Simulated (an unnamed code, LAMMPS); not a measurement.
# Settings and their price: Al2O3 with crystalline order left by the classical run (125 atoms)

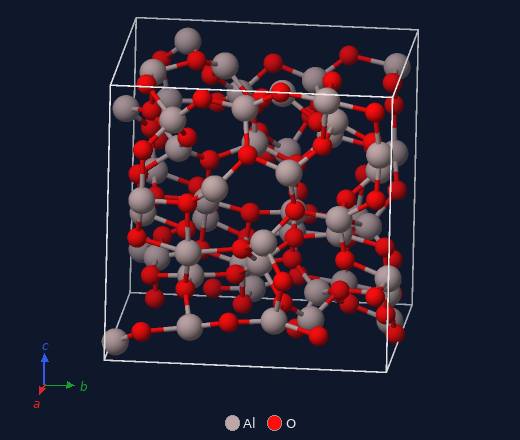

The cell (aluminium light grey, oxygen red). Some periodic images of atoms are drawn too.

Density of this cell: 3.05 g/cm³. The cell holds 125 atoms: 50 Al and 75 O. Its edges and angles: a = 11.154 Å, b = 11.154 Å, c = 11.154 Å, α = 90.0°, β = 90.0°, γ = 90.0°. 125 atoms (50 Al, 75 O) placed at random at 3.05 g/cm³, melted at 4500 K for 20 ps at fixed volume with the Morse and Coulomb pair potential with partial charges (Pedone, Malavasi, Menziani, Cormack and Segre, J. Phys. Chem. B 110, 11780 (2006)). Quenched from 4500 K to 300 K at 10 K/ps and fixed volume, held 5 ps.

Geometry: as built.

Reference run: Kohn-Sham DFT, PBE, PAW (set soft_2), plane waves (unnamed code), cutoff 420 eV, Γ point, fixed occupations.

```
r.m.s. force component                           : 0.9275 eV/Å
pressure                                         : -1.572 GPa
gap (highest filled to lowest empty level) : 2.97 eV
SCF cycles                                       : 10
time                                             : 5.2 s on 8 threads of AMD EPYC 9R45, shared host
```

**Question.** The same geometry is run again with each of these changes. How far do the results move, and how long does each run take?
- functional BLYP
- k-mesh 2×2×2
- functional PBE0
- own harder PAW set (930 eV)
- support functions low
- support functions high
- r2SCAN+rVV10 (500 eV)
- cutoff 350 eV

Differences are against the plane-wave reference (Kohn-Sham DFT, PBE, PAW (set soft_2), plane waves), whose r.m.s. force component is 0.927 eV/Å. Energies are set beside the reference only for runs with its functional, potentials and electron count. The program adds a Pulay correction for the finite basis to its stress, so pressure follows the cutoff otherwise than in a code without one. Times are for 8 threads of AMD EPYC 9R45, shared host. The reference's time includes ELF and grids, which some other runs skip.

| run | Δ force, r.m.s. (meV/Å) | share of r.m.s. force (%) | Δ energy (meV/atom) | Δ pressure (GPa) | Δ gap (eV) | cycles | time | host memory (GiB) |
| --- | --- | --- | --- | --- | --- | --- | --- | --- |
| reference | - | - | - | - | - | 10 | 5.2 s | 2.0 |
| functional BLYP | 40.3 | 4.35 | - | 2.29 | 0.152 | 10 | 5.1 s | 2.0 |
| k-mesh 2×2×2 | 1.80 | 0.194 | -0.677 | 0.0226 | 0.0049 | 10 | 37 s | 12 |
| functional PBE0 | 95.2 | 10.3 | - | -5.88 | 2.43 | 16 | 68 s | 4.8 |
| own harder PAW set (930 eV) | 5.04 | 0.544 | - | 0.0314 | 0.0205 | 13 | 25 s | 6.9 |
| support functions low | 0.905 | 0.0975 | -4.47 | 0.0126 | -2.0e-4 | 12 | 40 s | 3.0 |
| support functions high | 0.799 | 0.0862 | -4.52 | -0.0069 | 9.0e-4 | 18 | 3.1 min | 11 |
| r2SCAN+rVV10 (500 eV) | 64.6 | 6.97 | - | -6.29 | 0.576 | 10 | 46 s | 5.3 |
| cutoff 350 eV | 10.4 | 1.12 | 57.3 | -0.109 | -0.0136 | 10 | 4.7 s | 1.6 |

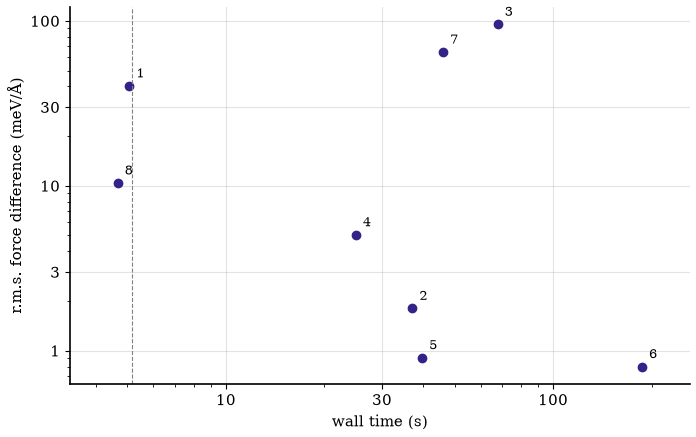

Force difference from the reference against wall time; the dashed line marks the reference's time. Points: 1 functional BLYP; 2 k-mesh 2×2×2; 3 functional PBE0; 4 own harder PAW set (930 eV); 5 support functions low; 6 support functions high; 7 r2SCAN+rVV10 (500 eV); 8 cutoff 350 eV.

Among the changes of functional, dispersion, potentials or spin set against this reference, functional PBE0 moves the forces most, by 95 meV/Å r.m.s. (10 %). Among numerical settings the force difference runs from 0.80 meV/Å (support functions high) to 10 meV/Å (cutoff 350 eV). At 125 atoms the fastest of the runs at a preset level, support functions low, takes roughly 7.7 times the time of plane waves (whose run also made extra analyses, so the like-for-like ratio is larger), in 12 SCF cycles against 10. Differences between support functions and plane waves include what basis error the plane-wave run still has. The gap changes by +2.43 eV with PBE0. 

[Logs are printed without paths, hosts, clocks, repeated set-up lines and the standing remarks that a program may print on its own settings, such as how far it seeks lower states.]

[Hosts, paths, dates, database ids (printed as entryN), source tags and the programs' standing remarks are cut or masked in the printed files.]
